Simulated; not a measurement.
# CH4ClNSi: a spread of methods and bases

Aim: run CH4ClNSi under a spread of inputs, and see what each costs and gives.

Program: an electronic-structure code, Gaussian basis. Level of theory: the settings change from run to run. These are calculated values, not measurements.

**1. The relaxed structure**

An earlier PBE0-D4 in a triple-zeta def2 set relaxation fixed the geometry.

SMILES `N=C([SiH3])Cl`, 8 atoms, charge 0, spin multiplicity 1.

Atoms are counted from 1 here; the program's logs count them from 0.

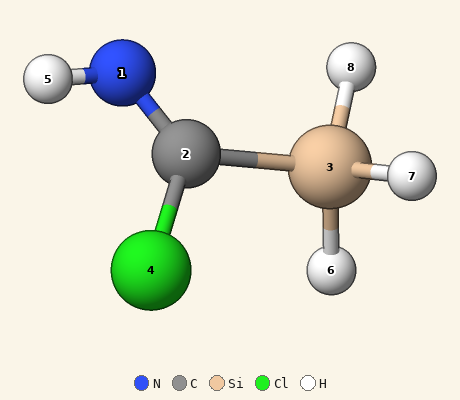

The geometry (nitrogen blue, carbon grey, silicon light orange, chlorine green, hydrogen white); atoms are numbered from 1 in the order of the file.

**2. r2SCAN/ANO-RCC-VTZP**

Options: coordinates scaled by 1.25, finite nuclei, rVV10 dispersion.

in.yaml

```yaml
crystal:
  periodic: [false, false, false]
  atoms:
    - {symbol: N, position_ang: [-0.167453, 1.818397, -1.202384]}
    - {symbol: C, position_ang: [-0.523151, 0.419218, -0.612540]}
    - {symbol: Si, position_ang: [0.816697, -0.747914, 0.950408]}
    - {symbol: Cl, position_ang: [-2.373873, -0.700699, -1.164076]}
    - {symbol: H, position_ang: [-1.025695, 2.271897, -2.029841]}
    - {symbol: H, position_ang: [1.278200, -2.375622, 0.194614]}
    - {symbol: H, position_ang: [-0.204421, -1.028207, 2.471101]}
    - {symbol: H, position_ang: [2.314820, 0.271679, 1.322969]}
basis:
  gaussian: {orbitals: ANO-RCC-VTZP, nuclear_model: gaussian}
hamiltonian: {xc: {name: r2SCAN}, dispersion: rvv10}
output: {forces: true}
```

The run is started by

```console
dft run in.yaml --threads 2 --pin off --events-out ev --progress --plain --max-ram 4352MiB
```

The log of the run:

```text
Functional definition: r2SCAN+rVV10
  name "r2SCAN+rVV10"
  cite "Furness, Kaplan, Ning, Perdew & Sun, J. Phys. Chem. Lett. 11, 8208 (2020) doi:10.1021/acs.jpclett.0c02405"
  cite "Furness, Kaplan, Ning, Perdew & Sun, J. Phys. Chem. Lett. 11, 9248 (2020) doi:10.1021/acs.jpclett.0c03077"
  cite "Vydrov & Van Voorhis, J. Chem. Phys. 133, 244103 (2010) doi:10.1063/1.3521275"
  cite "Sabatini, Gorni & de Gironcoli, Phys. Rev. B 87, 041108(R) (2013) doi:10.1103/PhysRevB.87.041108"
  cite "Ning et al., Phys. Rev. B 106, 075422 (2022) doi:10.1103/PhysRevB.106.075422"
  parent "r2scan"
  parameter k0 = 0.174
  parameter k1 = 0.065
  parameter a1 = 4.9479
  exchange = r2scan_x(k0 = k0, k1 = k1, a1 = a1)
  correlation = r2scan_c + rvv10(11.95, 0.0093)
1346 factors; their error is unknown
mean field evaluation 1: about -23032.3404 eV, gradient 5.1e1 eV
mean field evaluation 2: about -22952.3984 eV, gradient 1.4e2 eV
mean field evaluation 4: about -23037.2202 eV, gradient 1.6e1 eV
mean field evaluation 8: about -23038.0132 eV, gradient 2.0e-1 eV
mean field evaluation 16: about -23037.9771 eV, gradient 5.9e-3 eV
mean field -23037.97706748 eV, -846.6300415282 hartree, gradient 7.8e-5 eV, S^2 0.000000; 0 other end points of the search recorded, 0 dependent functions left out
the calculation of the forces begins
reference -23037.97708900 eV, -846.6300423192 hartree; 24, 24 occupied and 160, 160 virtual orbitals, 1346 factors
Total energy: -23037.97708900 eV, -846.6300423192 hartree
Relativity: scalar
Atom 0 at    -0.167453     1.818397    -1.202384 Å, force    -4.554565    -6.372101     0.768371 eV/Å
Atom 1 at    -0.523151     0.419218    -0.612540 Å, force     1.078426     5.692142    -2.639317 eV/Å
Atom 2 at     0.816697    -0.747914     0.950408 Å, force    -0.002121    -0.230569     0.136550 eV/Å
Atom 3 at    -2.373873    -0.700699    -1.164076 Å, force     2.414531     1.437356     0.733651 eV/Å
Atom 4 at    -1.025695     2.271897    -2.029841 Å, force     2.826237    -2.254365     3.171896 eV/Å
Atom 5 at     1.278200    -2.375622     0.194614 Å, force    -0.838980     2.820312     1.185416 eV/Å
Atom 6 at    -0.204421    -1.028207     2.471101 Å, force     1.657546     0.550999    -2.647726 eV/Å
Atom 7 at     2.314820     0.271679     1.322969 Å, force    -2.581075    -1.643774    -0.708841 eV/Å
Dipole moment:     0.475752    -0.048834     0.339837 e Å
```

Run time: 24 s. Hardware: 2 threads of Intel Xeon at 2.50GHz, shared host.

Largest force 7.870 eV/Å, dipole 2.82 D.

**3. B3LYP/aug-cc-pVDZ**

Options: multiplicity 3, D3(BJ) with three-body dispersion, high accuracy, the search for lower states set to off.

in.yaml

```yaml
crystal:
  periodic: [false, false, false]
  atoms:
    - {symbol: N, position_ang: [-0.133963, 1.454717, -0.961907]}
    - {symbol: C, position_ang: [-0.418521, 0.335375, -0.490032]}
    - {symbol: Si, position_ang: [0.653358, -0.598331, 0.760326]}
    - {symbol: Cl, position_ang: [-1.899099, -0.560559, -0.931261]}
    - {symbol: H, position_ang: [-0.820556, 1.817518, -1.623873]}
    - {symbol: H, position_ang: [1.022560, -1.900497, 0.155691]}
    - {symbol: H, position_ang: [-0.163537, -0.822565, 1.976881]}
    - {symbol: H, position_ang: [1.851856, 0.217343, 1.058375]}
basis:
  gaussian: {orbitals: aug-cc-pVDZ}
magnetization: {spin_polarized: true, initial_magnetization: 2}
hamiltonian: {xc: {name: B3LYP}, dispersion: d3bjatm}
accuracy: high
scf: {lower_state_search: off}
output: {forces: true}
```

Launched as before.

The log of the run:

```text
Functional definition: B3LYP
  name "B3LYP"
  cite "Stephens, Devlin, Chabalowski & Frisch, J. Phys. Chem. 98, 11623 (1994) doi:10.1021/j100096a001"
  cite "Becke, Phys. Rev. A 38, 3098 (1988) doi:10.1103/PhysRevA.38.3098"
  cite "Lee, Yang & Parr, Phys. Rev. B 37, 785 (1988) doi:10.1103/PhysRevB.37.785"
  cite "Vosko, Wilk & Nusair, Can. J. Phys. 58, 1200 (1980) doi:10.1139/p80-159"
  parameter a0 = 0.2
  parameter ax = 0.72
  parameter ac = 0.81
  exchange = (1 - a0 - ax)*slater_x + ax*b88_x + a0*exact_x
  correlation = (1 - ac)*vwn_rpa_c + ac*lyp_c
these checks for a lower state are left out or cut short: stability, starts, cluster_reference, orbital_swaps, neighbouring_geometries, increment
2767 factors; integrals over basis functions are off by at most 4.0e-9 eV
mean field evaluation 1: about -22970.2468 eV, gradient 5.8e1 eV
mean field evaluation 2: about -22824.3326 eV, gradient 1.4e2 eV
mean field evaluation 4: about -22984.9269 eV, gradient 2.8e1 eV
mean field evaluation 8: about -22988.7078 eV, gradient 6.2e-1 eV
mean field evaluation 16: about -22988.8083 eV, gradient 1.9e-3 eV
mean field evaluation 32: about -22988.8083 eV, gradient 1.5e-6 eV
mean field -22988.80830533 eV, -844.8231228469 hartree, gradient 7.8e-8 eV, S^2 2.008366; 0 other end points of the search recorded, 0 dependent functions left out
the calculation of the forces begins
reference -22988.80835439 eV, -844.8231246499 hartree; 25, 23 occupied and 111, 113 virtual orbitals, 2767 factors
Total energy: -22989.14724826 eV, -844.8355787698 hartree
Atom 0 at    -0.133963     1.454717    -0.961907 Å, force    -1.536898     3.337394    -2.966395 eV/Å
Atom 1 at    -0.418521     0.335375    -0.490032 Å, force     0.893944    -5.083121     3.567569 eV/Å
Atom 2 at     0.653358    -0.598331     0.760326 Å, force    -0.427324     0.161963    -0.372455 eV/Å
Atom 3 at    -1.899099    -0.560559    -0.931261 Å, force    -0.098939     0.301748    -0.241684 eV/Å
Atom 4 at    -0.820556     1.817518    -1.623873 Å, force     0.932427     1.552081    -0.301939 eV/Å
Atom 5 at     1.022560    -1.900497     0.155691 Å, force     0.131702    -0.268615     0.006552 eV/Å
Atom 6 at    -0.163537    -0.822565     1.976881 Å, force    -0.041806    -0.111029     0.277212 eV/Å
Atom 7 at     1.851856     0.217343     1.058375 Å, force     0.146894     0.109579     0.031140 eV/Å
Dipole moment:     0.032055     0.138735    -0.060706 e Å
Checks for a lower state left out: stability, starts, cluster_reference, orbital_swaps, neighbouring_geometries, increment
```

It took 34 s on 2 threads of Intel Xeon at 2.50GHz, shared host; peak memory 0.65 GiB.

Largest force 6.274 eV/Å, dipole 0.74 D, ⟨S²⟩ 2.008.

**4. revPBE/def2-mTZVPP**

Set apart from the defaults: a point charge of 2.00 e beside it, D4 dispersion, the search for lower states set to full.

Changes to in.yaml since step 3:

```diff
@@ -12,7 +12,5 @@
 basis:
-  gaussian: {orbitals: aug-cc-pVDZ}
-magnetization: {spin_polarized: true, initial_magnetization: 2}
-hamiltonian: {xc: {name: B3LYP}, dispersion: d3bjatm}
-accuracy: high
-scf: {lower_state_search: off}
+  gaussian: {orbitals: def2-mTZVPP, point_charges: [{charge: 2.00, position_ang: [5.484, -0.108, 0.557]}]}
+hamiltonian: {xc: {name: revPBE}, dispersion: d4}
+scf: {lower_state_search: full}
 output: {forces: true}
```

Same command.

The log of the run:

```text
Functional definition: revPBE
  name "revPBE"
  cite "Zhang & Yang, Phys. Rev. Lett. 80, 890 (1998) doi:10.1103/PhysRevLett.80.890"
  cite "Perdew, Burke & Ernzerhof, Phys. Rev. Lett. 77, 3865 (1996) doi:10.1103/PhysRevLett.77.3865"
  parameter kappa = 1.245
  parameter beta = 0.06672455060314922
  exchange = pbe_x(kappa = kappa, mu = beta*pi^2/3)
  correlation = pbe_c(beta = beta)
1076 factors; their error is unknown
mean field evaluation 1: about -22975.6251 eV, gradient 7.7e1 eV
mean field evaluation 2: about -22882.1540 eV, gradient 1.7e2 eV
mean field evaluation 4: about -22985.0975 eV, gradient 4.2e1 eV
mean field evaluation 8: about -22988.8021 eV, gradient 1.2e-1 eV
mean field evaluation 16: about -22988.7806 eV, gradient 5.3e-4 eV
mean field -22988.78057236 eV, -844.8221036790 hartree, gradient 4.0e-5 eV, S^2 0.000000; 0 other end points of the search recorded, 0 dependent functions left out
the calculation of the forces begins
reference -22988.78062034 eV, -844.8221054422 hartree; 24, 24 occupied and 93, 93 virtual orbitals, 1076 factors
Total energy: -22989.32267668 eV, -844.8420256455 hartree
Atom 0 at    -0.133963     1.454717    -0.961907 Å, force     0.861582     0.947181    -0.133048 eV/Å
Atom 1 at    -0.418521     0.335375    -0.490032 Å, force    -0.210710    -0.709037     0.167771 eV/Å
Atom 2 at     0.653358    -0.598331     0.760326 Å, force    -1.139563    -0.207144    -0.131749 eV/Å
Atom 3 at    -1.899099    -0.560559    -0.931261 Å, force    -0.184740    -0.323764     0.090471 eV/Å
Atom 4 at    -0.820556     1.817518    -1.623873 Å, force    -0.272397     0.232767    -0.246639 eV/Å
Atom 5 at     1.022560    -1.900497     0.155691 Å, force     0.331265    -0.160784    -0.043093 eV/Å
Atom 6 at    -0.163537    -0.822565     1.976881 Å, force     0.158438    -0.004047     0.198881 eV/Å
Atom 7 at     1.851856     0.217343     1.058375 Å, force     0.706192     0.174549     0.097554 eV/Å
Dipole moment:    -0.553459    -0.079548    -0.079220 e Å
```

Wall time 2.9 s (2 threads of Intel Xeon at 2.50GHz, shared host).

Largest force 1.287 eV/Å, dipole 2.71 D.

**5. LC-wPBE/6-31G**

Set apart from the defaults: atoms shaken by 0.03 Å.

in.yaml

```yaml
crystal:
  periodic: [false, false, false]
  atoms:
    - {symbol: N, position_ang: [-0.106318, 1.519059, -0.947611]}
    - {symbol: C, position_ang: [-0.349812, 0.358932, -0.431732]}
    - {symbol: Si, position_ang: [0.639346, -0.564682, 0.746104]}
    - {symbol: Cl, position_ang: [-1.906976, -0.571653, -0.962678]}
    - {symbol: H, position_ang: [-0.847616, 1.837795, -1.661770]}
    - {symbol: H, position_ang: [1.003493, -1.901486, 0.156557]}
    - {symbol: H, position_ang: [-0.146402, -0.803766, 1.997121]}
    - {symbol: H, position_ang: [1.866055, 0.263077, 1.033828]}
basis:
  gaussian: {orbitals: 6-31G}
hamiltonian: {xc: {name: LC-wPBE}}
output: {forces: true}
```

Launched as before.

The log of the run:

```text
Functional definition: LC-wPBE
  name "LC-wPBE"
  cite "Vydrov & Scuseria, J. Chem. Phys. 125, 234109 (2006) doi:10.1063/1.2409292"
  cite "Heyd & Scuseria, J. Chem. Phys. 120, 7274 (2004) doi:10.1063/1.1668634"
  cite "Ernzerhof & Perdew, J. Chem. Phys. 109, 3313 (1998) doi:10.1063/1.476928"
  cite "Perdew, Burke & Ernzerhof, Phys. Rev. Lett. 77, 3865 (1996) doi:10.1103/PhysRevLett.77.3865"
  parent pbe
  parameter omega = 0.4/bohr
  exchange = pbe_x_sr(omega) + exact_x_lr(omega)
  correlation = pbe_c
668 factors; integrals over basis functions are off by at most 2.1e-4 eV
289 factors; integrals over basis functions are off by at most 1.5e-5 eV
mean field evaluation 1: about -22977.2628 eV, gradient 3.4e1 eV
mean field evaluation 2: about -22975.8640 eV, gradient 4.6e1 eV
mean field evaluation 4: about -22980.1034 eV, gradient 1.1e0 eV
mean field evaluation 8: about -22980.1067 eV, gradient 4.6e-2 eV
mean field -22980.10668639 eV, -844.5033442490 hartree, gradient 5.6e-5 eV, S^2 0.000000; 0 other end points of the search recorded, 0 dependent functions left out
the calculation of the forces begins
reference -22980.10668639 eV, -844.5033442492 hartree; 24, 24 occupied and 28, 28 virtual orbitals, 668 factors
Total energy: -22980.10668639 eV, -844.5033442492 hartree
Atom 0 at    -0.106318     1.519059    -0.947611 Å, force    -1.796225    -2.093112    -0.073828 eV/Å
Atom 1 at    -0.349812     0.358932    -0.431732 Å, force    -1.469244     3.368199    -3.017736 eV/Å
Atom 2 at     0.639346    -0.564682     0.746104 Å, force     1.805917    -1.203884     1.764114 eV/Å
Atom 3 at    -1.906976    -0.571653    -0.962678 Å, force     0.401248     0.182082     0.187947 eV/Å
Atom 4 at    -0.847616     1.837795    -1.661770 Å, force     1.354615    -0.353050     1.231290 eV/Å
Atom 5 at     1.003493    -1.901486     0.156557 Å, force    -0.059446     0.272469     0.033585 eV/Å
Atom 6 at    -0.146402    -0.803766     1.997121 Å, force    -0.000628     0.070540    -0.100708 eV/Å
Atom 7 at     1.866055     0.263077     1.033828 Å, force    -0.236237    -0.243245    -0.024663 eV/Å
Dipole moment:     0.096325     0.009604     0.051417 e Å
```

Run time: 3 s. Hardware: 2 threads of Intel Xeon at 2.50GHz, shared host.

Largest force 4.755 eV/Å, dipole 0.53 D.

**6. B97M-V/def2-SVPD**

Options: unrestricted orbitals.

in.yaml

```yaml
crystal:
  periodic: [false, false, false]
  atoms:
    - {symbol: N, position_ang: [-0.133963, 1.454717, -0.961907]}
    - {symbol: C, position_ang: [-0.418521, 0.335375, -0.490032]}
    - {symbol: Si, position_ang: [0.653358, -0.598331, 0.760326]}
    - {symbol: Cl, position_ang: [-1.899099, -0.560559, -0.931261]}
    - {symbol: H, position_ang: [-0.820556, 1.817518, -1.623873]}
    - {symbol: H, position_ang: [1.022560, -1.900497, 0.155691]}
    - {symbol: H, position_ang: [-0.163537, -0.822565, 1.976881]}
    - {symbol: H, position_ang: [1.851856, 0.217343, 1.058375]}
basis:
  gaussian: {orbitals: def2-SVPD}
magnetization: {spin_polarized: true, initial_magnetization: 0}
hamiltonian: {xc: {name: B97M-V}}
output: {forces: true}
```

The command is unchanged.

The log of the run:

```text
Functional definition: B97M-V
  name "B97M-V"
  cite "Mardirossian & Head-Gordon, J. Chem. Phys. 142, 074111 (2015) doi:10.1063/1.4907719"
  cite "Becke, J. Chem. Phys. 107, 8554 (1997) doi:10.1063/1.475007"
  cite "Vydrov & Van Voorhis, J. Chem. Phys. 133, 244103 (2010) doi:10.1063/1.3521275"
  # Of w^i u^j: cxij and so on, Table III.
  parameter cx00 = 1.000
  parameter cx01 = 1.308
  parameter cx02 = 1.901
  parameter cx10 = 0.416
  parameter cx11 = 3.070
  parameter css00 = 1.000
  parameter css02 = -1.855
  parameter css10 = -5.668
  parameter css32 = -20.497
  parameter css42 = -20.364
  parameter cos00 = 1.000
  parameter cos01 = 1.573
  parameter cos03 = -6.298
  parameter cos10 = 2.535
  parameter cos32 = -6.427
  parameter b = 6.0
  parameter c = 0.01
  gx(w, u) = cx00 + cx01*u + cx02*u^2 + (cx10 + cx11*u)*w
  gss(w, u) = css00 + css02*u^2 + css10*w + (css32*w^3 + css42*w^4)*u^2
  gos(w, u) = cos00 + cos01*u + cos03*u^3 + cos10*w + cos32*w^3*u^2
  exchange = spin_sum(e_x_unif_s*gx(b97_w, b97_u_x))
  correlation = spin_sum(e_c_pw_mod_same_spin*gss(b97_w, b97_u_same))
      + integral(e_c_pw_mod_opposite_spin*gos(b97_w_opposite, b97_u_opposite)) + vv10(b, c)
1104 factors; their error is unknown
mean field evaluation 1: about -22973.4452 eV, gradient 3.2e1 eV
mean field evaluation 2: about -22952.7043 eV, gradient 6.8e1 eV
mean field evaluation 4: about -22977.9486 eV, gradient 7.1e0 eV
mean field evaluation 8: about -22978.1511 eV, gradient 1.5e-1 eV
mean field evaluation 16: about -22978.1513 eV, gradient 2.2e-5 eV
mean field -22978.15125674 eV, -844.4314835349 hartree, gradient 2.2e-5 eV, S^2 0.000000; 0 other end points of the search recorded, 0 dependent functions left out
the calculation of the forces begins
reference -22978.15132840 eV, -844.4314861682 hartree; 24, 24 occupied and 99, 99 virtual orbitals, 1104 factors
Total energy: -22978.15132840 eV, -844.4314861682 hartree
Atom 0 at    -0.133963     1.454717    -0.961907 Å, force     0.027418     0.280029    -0.146759 eV/Å
Atom 1 at    -0.418521     0.335375    -0.490032 Å, force     0.108921    -0.122660     0.143194 eV/Å
Atom 2 at     0.653358    -0.598331     0.760326 Å, force     0.015219     0.039545    -0.013489 eV/Å
Atom 3 at    -1.899099    -0.560559    -0.931261 Å, force    -0.246403    -0.151477    -0.071536 eV/Å
Atom 4 at    -0.820556     1.817518    -1.623873 Å, force     0.047216     0.025926     0.015408 eV/Å
Atom 5 at     1.022560    -1.900497     0.155691 Å, force     0.023285    -0.074409    -0.015715 eV/Å
Atom 6 at    -0.163537    -0.822565     1.976881 Å, force    -0.032168    -0.024873     0.068584 eV/Å
Atom 7 at     1.851856     0.217343     1.058375 Å, force     0.056513     0.027920     0.020313 eV/Å
Dipole moment:     0.023776    -0.021925     0.028404 e Å
```

It took 15 s on 2 threads of Intel Xeon at 2.50GHz, shared host.

Largest force 0.317 eV/Å, dipole 0.21 D, ⟨S²⟩ 0.000.

**7. HSE06/def2-mTZVPP**

This run has D3(BJ) with three-body dispersion.

Changes to in.yaml since step 6:

```diff
@@ -12,5 +12,4 @@
 basis:
-  gaussian: {orbitals: def2-SVPD}
-magnetization: {spin_polarized: true, initial_magnetization: 0}
-hamiltonian: {xc: {name: B97M-V}}
+  gaussian: {orbitals: def2-mTZVPP}
+hamiltonian: {xc: {name: HSE06}, dispersion: d3bjatm}
 output: {forces: true}
```

Launched as before.

The log of the run:

```text
Functional definition: HSE06
  name "HSE06"
  cite "Heyd, Scuseria & Ernzerhof, J. Chem. Phys. 118, 8207 (2003) doi:10.1063/1.1564060"
  cite "Krukau, Vydrov, Izmaylov & Scuseria, J. Chem. Phys. 125, 224106 (2006) doi:10.1063/1.2404663"
  cite "Heyd & Scuseria, J. Chem. Phys. 120, 7274 (2004) doi:10.1063/1.1668634"
  cite "Ernzerhof & Perdew, J. Chem. Phys. 109, 3313 (1998) doi:10.1063/1.476928"
  cite "Perdew, Burke & Ernzerhof, Phys. Rev. Lett. 77, 3865 (1996) doi:10.1103/PhysRevLett.77.3865"
  parent pbe
  parameter a = 0.25
  parameter omega = 0.11/bohr
  # The whole range is PBE's own exchange, as in plane waves. The composition of these papers is wPBEh.
  exchange = pbe_x - a*pbe_x_sr(omega) + a*exact_x_sr(omega)
  correlation = pbe_c
1077 factors; integrals over basis functions are off by at most 1.2e-3 eV
91 factors; integrals over basis functions are off by at most 5.1e-7 eV
mean field evaluation 1: about -22976.2560 eV, gradient 5.2e1 eV
mean field evaluation 2: about -22960.0308 eV, gradient 9.3e1 eV
mean field evaluation 4: about -22981.7508 eV, gradient 1.0e1 eV
mean field evaluation 8: about -22982.0354 eV, gradient 6.0e-1 eV
mean field evaluation 16: about -22982.0362 eV, gradient 5.0e-5 eV
mean field -22982.03623870 eV, -844.5742539884 hartree, gradient 9.2e-6 eV, S^2 0.000000; 0 other end points of the search recorded, 0 dependent functions left out
the calculation of the forces begins
reference -22982.03627660 eV, -844.5742553812 hartree; 24, 24 occupied and 93, 93 virtual orbitals, 1077 factors
Total energy: -22982.16628855 eV, -844.5790332324 hartree
Atom 0 at    -0.133963     1.454717    -0.961907 Å, force     0.013770     0.059806    -0.026276 eV/Å
Atom 1 at    -0.418521     0.335375    -0.490032 Å, force     0.197328     0.098889     0.070864 eV/Å
Atom 2 at     0.653358    -0.598331     0.760326 Å, force     0.043837    -0.037755     0.051170 eV/Å
Atom 3 at    -1.899099    -0.560559    -0.931261 Å, force    -0.245323    -0.135016    -0.080593 eV/Å
Atom 4 at    -0.820556     1.817518    -1.623873 Å, force    -0.009659     0.009766    -0.012271 eV/Å
Atom 5 at     1.022560    -1.900497     0.155691 Å, force     0.000289     0.006954     0.003635 eV/Å
Atom 6 at    -0.163537    -0.822565     1.976881 Å, force     0.005517     0.001459    -0.005133 eV/Å
Atom 7 at     1.851856     0.217343     1.058375 Å, force    -0.005760    -0.004102    -0.001397 eV/Å
Dipole moment:     0.040163    -0.049648     0.055444 e Å
```

It took 5.5 s on 2 threads of Intel Xeon at 2.50GHz, shared host.

Largest force 0.291 eV/Å, dipole 0.41 D.

(Part 1 of 2 ends here.)
